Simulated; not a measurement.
**LiMg(110) (P4/mmm bulk, the cell from a database of computed structures, not from a measurement, 5 atomic planes (those closer than 0.6 Å count as one), 10 Å, LiMg-terminated): images, spectra and barriers**

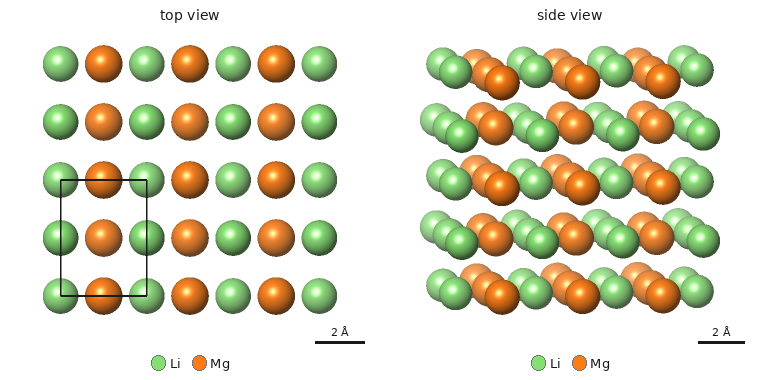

The relaxed structure from above and from the side.

All numbers here come from DFT PBE, scalar-relativistic, plane waves, PAW. Cutoff 420 eV, 20 × 15 k-points, Gaussian smearing 0.1 eV, dipole correction. The slab is a cut without reconstruction beyond its cell, at the source's lattice constants, with its lower half held fixed and the rest relaxed. No spin polarisation. The run couldn't confirm all of its levels under its output density. The run warns that the functional's potential is rough in the thin density of the vacuum, where the tip is; weak contrasts and barriers may feel it.

The STM signal is simulated in the Tersoff–Hamann approximation. Bias windows are sharp sums over the levels of the k mesh.

```
CELL_PARAMETERS angstrom
3.55261 0.00000 0.00000
0.00000 4.77748 0.00000
0.00000 0.00000 27.55495
ATOMIC_POSITIONS crystal
Li 0.00000 0.50000 0.32662
Mg 0.50000 0.00000 0.32662
Li 0.00000 0.00000 0.41331
Mg 0.50000 0.50000 0.41331
Li 0.00000 0.50000 0.50158
Mg 0.50000 0.00000 0.49990
Li 0.00000 0.00000 0.58419
Mg 0.50000 0.50000 0.59040
Li 0.00000 0.50000 0.67978
Mg 0.50000 0.00000 0.66871
```

The last single point, restarted from the relaxation's density, took 3 min on 1 thread of Arm Neoverse V2, on a shared host, peak memory 1.3 GiB.

Part 1: One image

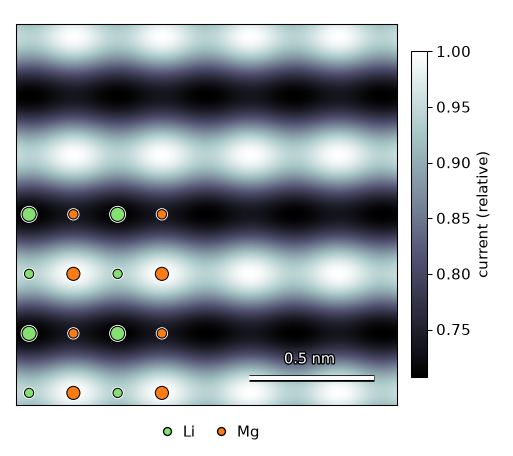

Constant-height image 3.0 Å above the topmost atom of this surface, sample bias +0.25 V. The atoms seen from above are drawn over one corner (deeper ones smaller).

**Assign the bright and dark features to the surface structure.**

The brightest spots lie over the top Mg atoms; the darkest points are over the top Li atoms. The brightest point carries 1.4 times the current of the darkest.

Part 2: Approach curves

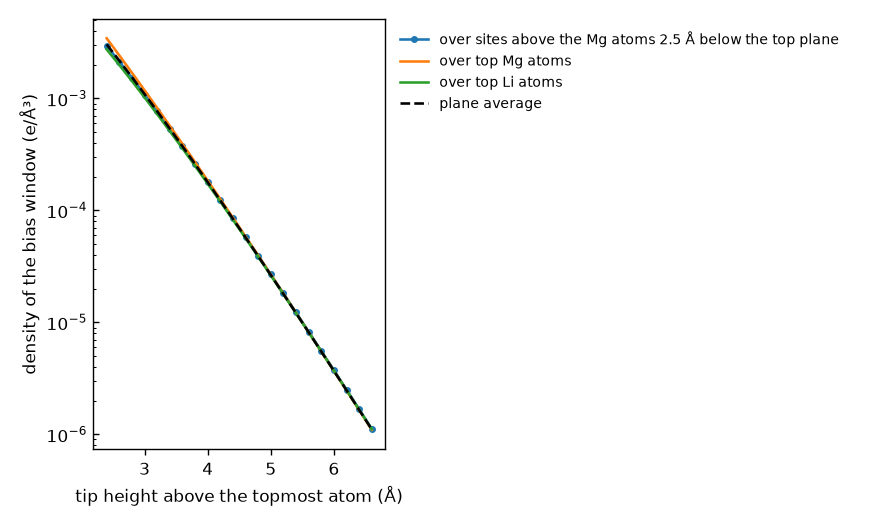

Approach curves over this surface at a sample bias of +1.00 V.

**How fast does the current decay, and what apparent barrier height does that imply?**

Near 4 Å the plane average falls as exp(−1.87 z/Å), a factor of 6.5 per ångström, which gives an apparent barrier of 3.3 eV (0.952 eV Å² times the slope squared). The vacuum level lies 3.57 eV above zero bias. The upper edge of the window lies 2.57 eV under it. The curve is still bending at 4 Å, since the potential hasn't yet risen to the vacuum level: further out the slope reaches 2.00 per Å, an apparent barrier of 3.8 eV. That far value is above 2.57 eV. At 4 Å the 0.50 eV of states nearest the upper edge carry 51 % of the density. The value exceeds even the 3.57 eV between the vacuum level and the deepest states of the window, so their depth alone doesn't explain it. States away from the zone centre decay faster, since their momentum along the surface adds to the barrier, and that may account for the rest.

Part 3: States by depth

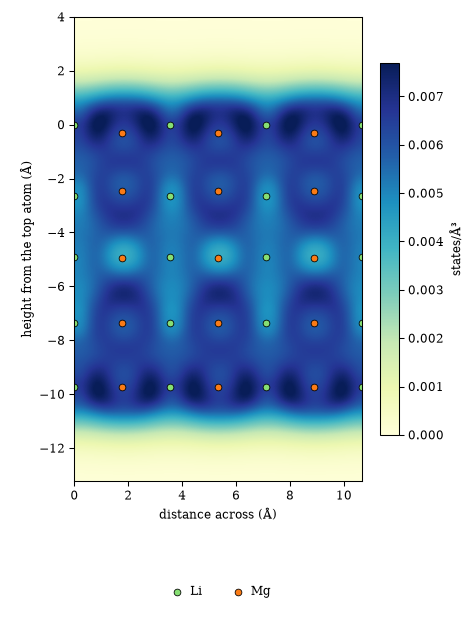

Density of all states between −0.50 and −0.25 eV (zero: the Fermi level) of this surface: side view, averaged along the second cell vector.

The picture shows the smooth PAW orbitals' density alone; the shares below count all of it.

**How is this energy window spread over the atomic planes?**

The window holds 1.4 states per cell. Shares by plane (space cut midway between planes), top to bottom: LiMg 23 %, LiMg 19 %, LiMg 17 %, LiMg 18 %, LiMg 24 %; the outer planes' shares include the vacuum, and density in a gap between layers is shared out between the planes on either side.
